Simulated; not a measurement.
**Mo: a listed cell, distorted in several ways**

A set of self-consistent runs on Mo under further strains and shifts, swapped elements, other functionals, to map its energy surface near the listed cell.

Program: an electronic-structure code. Level of theory: DFT PBE, scalar-relativistic, plane waves, PAW. These are calculated values, not measurements.

1 further run of the same task is left out (it didn't finish).

## (1) Starting point

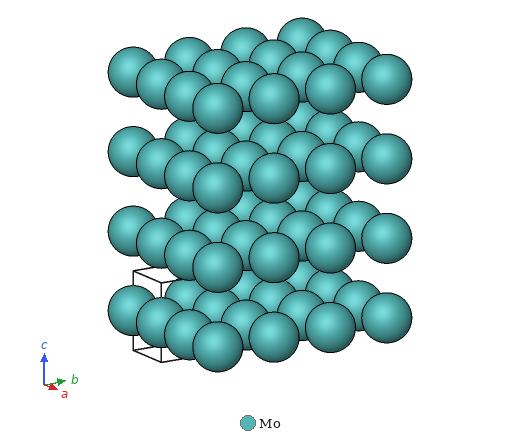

Start, viewed slightly off an axis; molybdenum teal. 3×3×4 cells are drawn. Atoms on the faces are drawn again on the opposite ones.

Structure file:

```xyz
1
Lattice="2.7355 0.0000 0.0000 -1.3678 2.3690 0.0000 0.0000 0.0000 2.5552" Properties=species:S:1:pos:R:3 pbc="T T T"
Mo    0.0000    0.0000    1.2776
```

The structure comes from the Materials Project (structure only).

## (2) A change within the space group

The change: strain xx, yy, zz, yz, xz, xy = -4.9, -4.9, +1.1, +0.0, +0.0, +0.0 %.

input.yaml

```yaml
crystal:
  lattice:
    - [2.6014977428, 0.0, 0.0]
    - [-1.3007488714, 2.2529631332, 0.0]
    - [0.0, 0.0, 2.5833132395]
  atoms:
    - { symbol: Mo, position: [0.0, 0.0, 0.5] }
basis:
  ecutwfc: 420
kpoints:
  mp_grid: { grid: [18, 18, 16] }
hamiltonian:
  xc: pbe
scf:
  occupations: { method: gaussian, width: 0.1 }
output:
  forces: true
  stress: true
  eigenvalues: true
```

Started as:

```console
dft run input.yaml --threads 1 --pin off --max-ram 1331MiB --backend cpu --events-out ev --progress --plain --runs-dir out
```

What it wrote, cut to the lines that bear on the results:

```text
Warning: RAYON_NUM_THREADS=1 ignored (pool sized by the plan → 1); use --threads N
[...]
Pseudopotentials: kind: paw
Pseudopotential: Mo, paw, valence charge 14, recommended cutoff 420 eV (normal), Mo.paw
Functional definition: PBE
[...]
Crystal: 1 atoms, lattice volume = 15.141 Å³
Basis set: ecut = 420 eV, 315 PW (Γ), exchange–correlation on 36×36×36 points (8 copies of the dense FFT grid, shifted against one another)
Bands: 11, of which v1, the nominal top of the filled ones, is band 7 counted from 1 (6 counted from 0)
Symmetry: 24 space group operations
Space group: P6/mmm (ITA 191), of the structure as read, at distance tolerance 2.5e-5 Å
k-points: 333 of 5184
[...]
SCF iter   1: F=—  HF=-4954.920171 eV  |F-HF|=—  |Δ(HF+E_count)|=         —  Δρ=6.32e-3  dr2=1.99e-3  ethr=1.77e-3  ⟨swp⟩=5.0  Hψ=21545  notcnv=0
[...]
SCF iter   6: F=-4954.919829 eV  HF=-4954.919829 eV  |F-HF|=1.66e-9  |Δ(HF+E_count)|=   8.66e-9  Δρ=5.79e-6  dr2=2.42e-9  ethr=3.28e-10  ⟨swp⟩=2.2  Hψ=12913  notcnv=0
[...]
SCF converged after 6 iterations
Free energy (F): -4954.919829 eV
[...]
E sigma→0 (E₀):  -4954.917477 eV
Entropy (-TS):   -0.004706 eV (-4.706 meV/atom)
Fermi energy:    21.941118 eV
[...]
--- Forces (eV/Å), atoms counted from 1 ---
  atom   1  Mo     0.00000000    -0.00000000     0.00000000
[...]
--- Stress (GPa, compression-positive) ---
       41.448519      -0.000000       0.000000
       -0.000000      41.448519       0.000000
        0.000000       0.000000       4.164489
  P = ⅓ Tr σ = 29.0205 GPa (290.205 kbar)
--- Band table (eV; the first three rows and the last of 333) ---
  k-point 0: bands = ["-39.2897", "-12.5469", "-12.1759", "-12.1759", "14.7529", "17.0276", "20.7931", "20.7931", "26.2712", "26.2712", "35.1483"]
[...]
```

Run time: 6.8 s. Hardware: 1 thread of an x86-64 CPU, shared host; peak memory 0.35 GiB.

## (3) Changed: ecutrho_ratio 12

input.yaml, as its differences from that of step 2:

```diff
@@ -9,2 +9,3 @@
   ecutwfc: 420
+  ecutrho_ratio: 12
 kpoints:
@@ -17,3 +18,3 @@
   forces: true
+  eigenvalues: true
   stress: true
-  eigenvalues: true
```

Started as:

```console
dft run input.yaml --threads 1 --pin off --max-ram 1331MiB --backend cpu --events-out ev --progress --plain --runs-dir out
```

What it wrote, cut to the lines that bear on the results:

```text
Warning: RAYON_NUM_THREADS=1 ignored (pool sized by the plan → 1); use --threads N
[...]
Pseudopotentials: kind: paw
Pseudopotential: Mo, paw, valence charge 14, recommended cutoff 420 eV (normal), Mo.paw
Functional definition: PBE
[...]
Crystal: 1 atoms, lattice volume = 15.141 Å³
Basis set: ecut = 420 eV, 315 PW (Γ), exchange–correlation on 64×64×60 points (8 copies of the dense FFT grid, shifted against one another)
Bands: 11, of which v1, the nominal top of the filled ones, is band 7 counted from 1 (6 counted from 0)
Symmetry: 24 space group operations
Space group: P6/mmm (ITA 191), of the structure as read, at distance tolerance 2.5e-5 Å
k-points: 333 of 5184
[...]
SCF iter   1: F=—  HF=-4954.920154 eV  |F-HF|=—  |Δ(HF+E_count)|=         —  Δρ=6.35e-3  dr2=1.99e-3  ethr=1.77e-3  ⟨swp⟩=5.0  Hψ=21545  notcnv=0
[...]
SCF iter   6: F=-4954.919827 eV  HF=-4954.919827 eV  |F-HF|=1.66e-9  |Δ(HF+E_count)|=   8.46e-9  Δρ=5.79e-6  dr2=2.43e-9  ethr=3.30e-10  ⟨swp⟩=2.2  Hψ=12918  notcnv=0
[...]
SCF converged after 6 iterations
Free energy (F): -4954.919827 eV
[...]
E sigma→0 (E₀):  -4954.917474 eV
Entropy (-TS):   -0.004706 eV (-4.706 meV/atom)
Fermi energy:    21.941119 eV
[...]
--- Forces (eV/Å), atoms counted from 1 ---
  atom   1  Mo    -0.00000000     0.00000000     0.00000000
[...]
--- Stress (GPa, compression-positive) ---
       41.448509      -0.000000       0.000000
       -0.000000      41.448509       0.000000
        0.000000       0.000000       4.164465
  P = ⅓ Tr σ = 29.0205 GPa (290.205 kbar)
--- Band table (eV; the first three rows and the last of 333) ---
  k-point 0: bands = ["-39.2897", "-12.5469", "-12.1759", "-12.1759", "14.7529", "17.0276", "20.7931", "20.7931", "26.2712", "26.2712", "35.1483"]
[...]
```

Run time: 7.2 s. Hardware: 1 thread of an x86-64 CPU, shared host; peak memory 0.37 GiB.

```
    run     ending  energy change  pressure (GPa)  gap (eV)  force (eV/Å)  cycles   time
 step 2  converged              0            29.0      0.00          0.00       6  6.8 s
variant  converged   0.0 meV/atom            29.0      0.00          0.00       6  7.2 s
```

Changing the numerical grids leaves the energy as it was (0.0 meV/atom).

## (4) Functional and cell changed: PBEsol

Against the listed cell: strain xx, yy, zz, yz, xz, xy = +2.3, +2.3, +2.3, +0.0, +0.0, +0.0 %.

input.yaml

```yaml
crystal:
  lattice:
    - [2.7997675364, 0.0, 0.0]
    - [-1.3998837682, 2.4246698112, 0.0]
    - [0.0, 0.0, 2.6152018946]
  atoms:
    - { symbol: Mo, position: [0.0, 0.0, 0.5] }
basis:
  ecutwfc: 420
kpoints:
  mp_grid: { grid: [18, 18, 16] }
hamiltonian:
  xc: pbesol
scf:
  occupations: { method: gaussian, width: 0.1 }
output:
  forces: true
  stress: true
  eigenvalues: true
  populations: true
```

Started as:

```console
dft run input.yaml --threads 1 --pin off --max-ram 1331MiB --backend cpu --events-out ev --progress --plain --runs-dir out
```

What it wrote, cut to the lines that bear on the results:

```text
Warning: RAYON_NUM_THREADS=1 ignored (pool sized by the plan → 1); use --threads N
[...]
Pseudopotentials: kind: paw
Pseudopotential: Mo, paw, valence charge 14, recommended cutoff 420 eV (normal), Mo.paw
Functional definition: PBEsol
[...]
Crystal: 1 atoms, lattice volume = 17.753 Å³
Basis set: ecut = 420 eV, 333 PW (Γ), exchange–correlation on 40×40×36 points (8 copies of the dense FFT grid, shifted against one another)
Bands: 11, of which v1, the nominal top of the filled ones, is band 7 counted from 1 (6 counted from 0)
Symmetry: 24 space group operations
Space group: P6/mmm (ITA 191), of the structure as read, at distance tolerance 2.6e-5 Å
k-points: 333 of 5184
[...]
SCF iter   1: F=—  HF=-4896.474858 eV  |F-HF|=—  |Δ(HF+E_count)|=         —  Δρ=8.38e-3  dr2=9.71e-3  ethr=1.77e-3  ⟨swp⟩=5.0  Hψ=21301  notcnv=0
[...]
SCF iter   6: F=-4896.471029 eV  HF=-4896.471029 eV  |F-HF|=1.69e-9  |Δ(HF+E_count)|=   2.66e-8  Δρ=4.41e-6  dr2=1.86e-9  ethr=3.39e-10  ⟨swp⟩=2.1  Hψ=13162  notcnv=0
[...]
SCF converged after 6 iterations
Free energy (F): -4896.471029 eV
[...]
E sigma→0 (E₀):  -4896.468181 eV
Entropy (-TS):   -0.005696 eV (-5.696 meV/atom)
Fermi energy:    17.903559 eV
[...]
--- Forces (eV/Å), atoms counted from 1 ---
  atom   1  Mo     0.00000000    -0.00000000     0.00000000
[...]
--- Stress (GPa, compression-positive) ---
      -14.784259      -0.000000      -0.000000
       -0.000000     -14.784259      -0.000000
       -0.000000      -0.000000     -20.150120
  P = ⅓ Tr σ = -16.5729 GPa (-165.729 kbar)
--- Band table (eV; the first three rows and the last of 333) ---
  k-point 0: bands = ["-43.0379", "-16.4690", "-16.4690", "-16.4368", "11.3303", "13.9467", "17.1166", "17.1166", "21.6235", "21.6235", "30.7695"]
[...]
--- Löwdin populations: 1 site ---
  site symbol       q [e]
     0     Mo     13.9310
  spilling = 0.004930 (of n_electrons = 14.000000)
```

It took 11 s on 1 thread of an x86-64 CPU, shared host; peak memory 0.35 GiB.

Per atom:

```
atom  Löwdin electrons
 Mo1             13.93
```

## (5) A distortion of lower symmetry

Against the listed cell: strain xx, yy, zz, yz, xz, xy = -0.8, +3.8, -3.2, +1.1, +1.9, -4.0 %.

input.yaml

```yaml
crystal:
  lattice:
    - [2.7137083793, -0.1094204159, 0.0513181751]
    - [-1.4516150495, 2.5142757058, -2.5847e-06]
    - [0.0479351899, 0.027672607, 2.4733893658]
  atoms:
    - { symbol: Mo, position: [0.0, 0.0, 0.5] }
basis:
  ecutwfc: 420
kpoints:
  mp_grid: { grid: [16, 16, 14] }
hamiltonian:
  xc: pbe
scf:
  occupations: { method: gaussian, width: 0.1 }
output:
  forces: true
  stress: true
  eigenvalues: true
```

Started as:

```console
dft run input.yaml --threads 1 --pin off --max-ram 1331MiB --backend cpu --events-out ev --progress --plain --runs-dir out
```

What it wrote, cut to the lines that bear on the results:

```text
Warning: crystal.lattice misses the space group found at crystal.symmetry.tolerance 1.0e-5 in a digit that the deck types, which is why this is a warning: making the lattice exact moves one of its numbers by a whole unit of that number's last typed decimal, or more. The operation that it [...]
Warning: RAYON_NUM_THREADS=1 ignored (pool sized by the plan → 1); use --threads N
[...]
Pseudopotentials: kind: paw
Pseudopotential: Mo, paw, valence charge 14, recommended cutoff 420 eV (normal), Mo.paw
Functional definition: PBE
[...]
Crystal: 1 atoms, lattice volume = 16.475 Å³
Basis set: ecut = 420 eV, 325 PW (Γ), exchange–correlation on 40×40×36 points (8 copies of the dense FFT grid, shifted against one another)
Bands: 11, of which v1, the nominal top of the filled ones, is band 7 counted from 1 (6 counted from 0)
Symmetry: 4 space group operations
Space group: C2/m (ITA 12), of the structure as read, at distance tolerance 2.5e-5 Å
k-points: 962 of 3584
[...]
SCF iter   1: F=—  HF=-4955.174523 eV  |F-HF|=—  |Δ(HF+E_count)|=         —  Δρ=1.13e-2  dr2=1.65e-2  ethr=1.77e-3  ⟨swp⟩=5.0  Hψ=62336  notcnv=0
[...]
SCF iter   6: F=-4955.167233 eV  HF=-4955.167233 eV  |F-HF|=1.96e-9  |Δ(HF+E_count)|=   5.32e-8  Δρ=6.89e-6  dr2=4.30e-9  ethr=7.14e-10  ⟨swp⟩=5.0  Hψ=48396  notcnv=0
[...]
SCF converged after 6 iterations
Free energy (F): -4955.167233 eV
[...]
E sigma→0 (E₀):  -4955.165442 eV
Entropy (-TS):   -0.003582 eV (-3.582 meV/atom)
Fermi energy:    19.709742 eV
[...]
--- Forces (eV/Å), atoms counted from 1 ---
  atom   1  Mo     0.00000000     0.00000000    -0.00000000
[...]
--- Stress (GPa, compression-positive) ---
        1.867691      -1.504983       3.239940
       -1.504983       3.605495       1.870580
        3.239943       1.870582       9.551273
  P = ⅓ Tr σ = 5.0082 GPa (50.082 kbar)
--- Band table (eV; the first three rows and the last of 962) ---
  k-point 0: bands = ["-41.3469", "-14.7711", "-14.6240", "-14.2719", "12.9513", "15.3006", "17.7882", "19.7102", "23.9136", "24.1465", "32.3382"]
[...]
```

It took 22 s on 1 thread of an x86-64 CPU, shared host; peak memory 0.46 GiB.

## (6) A run with other settings

input.yaml, as its differences from that of step 5:

```diff
@@ -7,2 +7,3 @@
     - { symbol: Mo, position: [0.0, 0.0, 0.5] }
+  symmetry: { detect: false }
 basis:
@@ -14,6 +15,7 @@
 scf:
-  occupations: { method: gaussian, width: 0.1 }
+  occupations: { method: tetrahedron_uncorrected }
+  algorithm: direct_min
 output:
   forces: true
+  eigenvalues: true
   stress: true
-  eigenvalues: true
```

Started as:

```console
dft run input.yaml --threads 1 --pin off --max-ram 1331MiB --backend cpu --events-out ev --progress --plain --runs-dir out
```

What it wrote:

```text
Error: inconsistent input (scf.algorithm, scf.occupations.method): direct minimisation with tetrahedron occupations — the free energy that is minimised is that of smeared or fixed occupations, and a tetrahedron fill has neither; use a smearing scheme or fixed occupations, or the default algorithm without scf.convergence.dm_fallback
```

Wall time 0.04 s (1 thread, shared host); peak memory 0.05 GiB.

## (7) Reading the log

Nothing was computed: the input was turned down at the start. It says: «inconsistent input (scf.algorithm, scf.occupations.method): direct minimisation with tetrahedron occupations — the free energy that is minimised is that of smeared or fixed occupations, and a tetrahedron fill has neither ...»

The suspect setting: scf.occupations.method is tetrahedron_uncorrected; scf.algorithm is direct_min. Each setting is valid alone, but not together.

What to do: delete scf.algorithm (the default then holds) and set scf.occupations.method to gaussian.

## (8) One element swapped, cell strained: Mo → Zr, first probe

The change: Zr takes all sites of Mo, and lengths are scaled by 1.082 as a first guess of the size; strain xx, yy, zz, yz, xz, xy = -3.6, -3.6, -3.6, +0.0, +0.0, +0.0 %.

input.yaml

```yaml
crystal:
  lattice:
    - [2.8531739006, 0.0, 0.0]
    - [-1.4265869503, 2.4709210794, 0.0]
    - [0.0, 0.0, 2.6650876166]
  atoms:
    - { symbol: Zr, position: [0.0, 0.0, 0.5] }
basis:
  ecutwfc: 420
kpoints:
  mp_grid: { grid: [9, 9, 6] }
hamiltonian:
  xc: pbe
scf:
  occupations: { method: gaussian, width: 0.1 }
output:
  forces: true
  stress: true
  eigenvalues: true
```

Started as:

```console
dft run input.yaml --threads 1 --pin off --max-ram 1331MiB --backend cpu --events-out ev --progress --plain --runs-dir out
```

What it wrote, cut to the lines that bear on the results:

```text
[...]
SCF converged after 6 iterations
Free energy (F): -4183.066554 eV
[...]
E sigma→0 (E₀):  -4183.065557 eV
Entropy (-TS):   -0.001993 eV (-1.993 meV/atom)
Fermi energy:    17.459119 eV
[...]
--- Forces (eV/Å), atoms counted from 1 ---
  atom   1  Zr    -0.00000000    -0.00000000     0.00000000
[...]
--- Stress (GPa, compression-positive) ---
       24.056672       0.000000       0.000000
       -0.000000      24.056672       0.000000
        0.000000       0.000000      39.224259
  P = ⅓ Tr σ = 29.1125 GPa (291.125 kbar)
--- Band table (eV; the first three rows and the last of 48) ---
  k-point 0: bands = ["-31.0103", "-7.9105", "-7.9105", "-7.8844", "12.0767", "15.0154", "18.6794", "18.6794", "24.8255", "24.8255"]
[...]
```

Run time: 2 s. Hardware: 1 thread of an x86-64 CPU, shared host; peak memory 0.28 GiB.

## (9) Substitution of an element, cell strained: Mo → Zr

input.yaml, as its differences from that of step 8:

```diff
@@ -10,3 +10,3 @@
 kpoints:
-  mp_grid: { grid: [9, 9, 6] }
+  mp_grid: { grid: [18, 18, 16] }
 hamiltonian:
@@ -19 +19,6 @@
   eigenvalues: true
+  populations: true
+  write_density: true
+  write_potential: true
+  elf: true
+  volumetric_format: npy
```

Started as:

```console
dft run input.yaml --threads 1 --pin off --max-ram 1331MiB --backend cpu --events-out ev --progress --plain --runs-dir out
```

What it wrote, cut to the lines that bear on the results:

```text
Warning: RAYON_NUM_THREADS=1 ignored (pool sized by the plan → 1); use --threads N
[...]
Pseudopotentials: kind: paw
Pseudopotential: Zr, paw, valence charge 12, recommended cutoff 420 eV (normal), Zr.paw
Functional definition: PBE
[...]
Crystal: 1 atoms, lattice volume = 18.789 Å³
Basis set: ecut = 420 eV, 393 PW (Γ), exchange–correlation on 40×40×36 points (8 copies of the dense FFT grid, shifted against one another)
Bands: 10, of which v1, the nominal top of the filled ones, is band 6 counted from 1 (5 counted from 0)
Symmetry: 24 space group operations
Space group: P6/mmm (ITA 191), of the structure as read, at distance tolerance 2.7e-5 Å
k-points: 333 of 5184
[...]
SCF iter   1: F=—  HF=-4183.063842 eV  |F-HF|=—  |Δ(HF+E_count)|=         —  Δρ=4.90e-3  dr2=4.05e-3  ethr=1.77e-3  ⟨swp⟩=5.0  Hψ=18769  notcnv=0
[...]
SCF iter   6: F=-4183.064736 eV  HF=-4183.064736 eV  |F-HF|=1.19e-10  |Δ(HF+E_count)|=  9.16e-10  Δρ=1.48e-6  dr2=1.25e-10  ethr=5.67e-11  ⟨swp⟩=5.1  Hψ=15526  notcnv=0
[...]
SCF converged after 6 iterations
Free energy (F): -4183.064736 eV
[...]
E sigma→0 (E₀):  -4183.062056 eV
Entropy (-TS):   -0.005360 eV (-5.360 meV/atom)
Fermi energy:    17.472680 eV
[...]
--- Forces (eV/Å), atoms counted from 1 ---
  atom   1  Zr     0.00000000     0.00000000     0.00000000
[...]
--- Stress (GPa, compression-positive) ---
       24.489621      -0.000000       0.000000
        0.000000      24.489621       0.000000
        0.000000       0.000000      37.352594
  P = ⅓ Tr σ = 28.7773 GPa (287.773 kbar)
--- Band table (eV; the first three rows and the last of 333) ---
  k-point 0: bands = ["-30.9582", "-7.8763", "-7.8763", "-7.8028", "12.0737", "15.0717", "18.6831", "18.6831", "24.8758", "24.8758"]
[...]
--- Löwdin populations: 1 site ---
  site symbol       q [e]
     0     Zr     11.9618
  spilling = 0.003187 (of n_electrons = 12.000000)
```

Wall time 11 s (1 thread of an x86-64 CPU, shared host); peak memory 0.35 GiB.

Per atom:

```
atom  Löwdin electrons
 Zr1             11.96
```

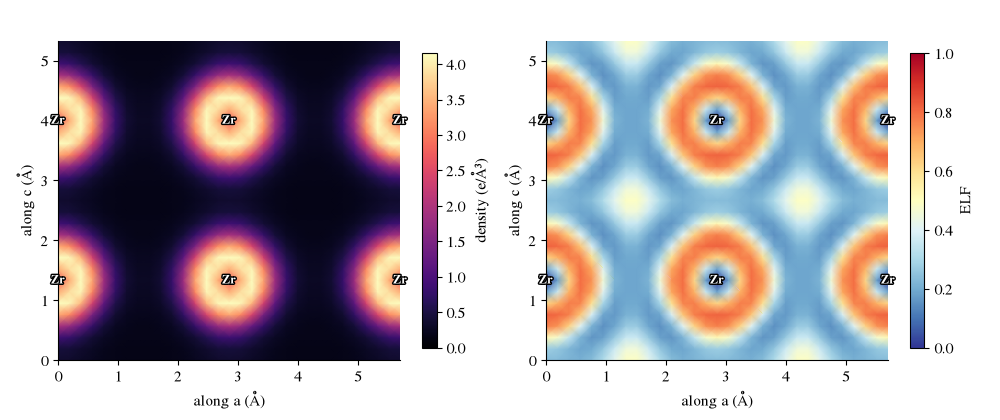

Density (left) and ELF (right) in a lattice plane of the grid's cell (edges 2.85 and 2.67 Å, at 0.000 of the third edge), which holds Zr. Only atoms in the plane are labelled. Both are smooth fields of the valence electrons: close to the nuclei they are not physical.

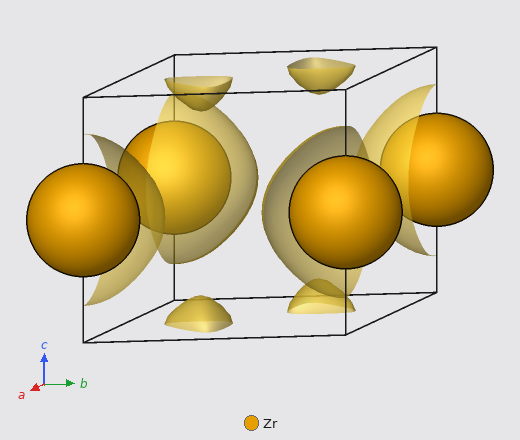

Surface of ELF = 0.55, drawn in one cell.

The highest ELF values outside the cores: 0.61 between the atoms, 2.1 Å from Zr.

## (10) Summary of results

| step | case | energy (meV/atom) | pressure (GPa) | largest force (eV/Å) | gap on the mesh (eV) |
| --- | --- | --- | --- | --- | --- |
| 2 | a change within the space group | +0.0 | 29.0 | 0.00 | 0.00 |
| 4 | functional and cell changed: PBEsol | n/a | -16.6 | 0.00 | 0.00 |
| 5 | a distortion of lower symmetry | -248.0* | 5.0 | 0.00 | 0.00 |
| 9 | substitution of an element, cell strained: Mo → Zr | n/a | 28.8 | 0.00 | 0.00 |

Energies are counted from step 2, with the smearing taken to zero; a star marks another k mesh, which can shift energies by itself, so starred rows don't rank against the others. Other atoms or functionals have another zero of energy (n/a). A gap of 0.00 means none on the mesh at this level.

What this shows: The distorted cells of the listed formula and level show no gap on the mesh.
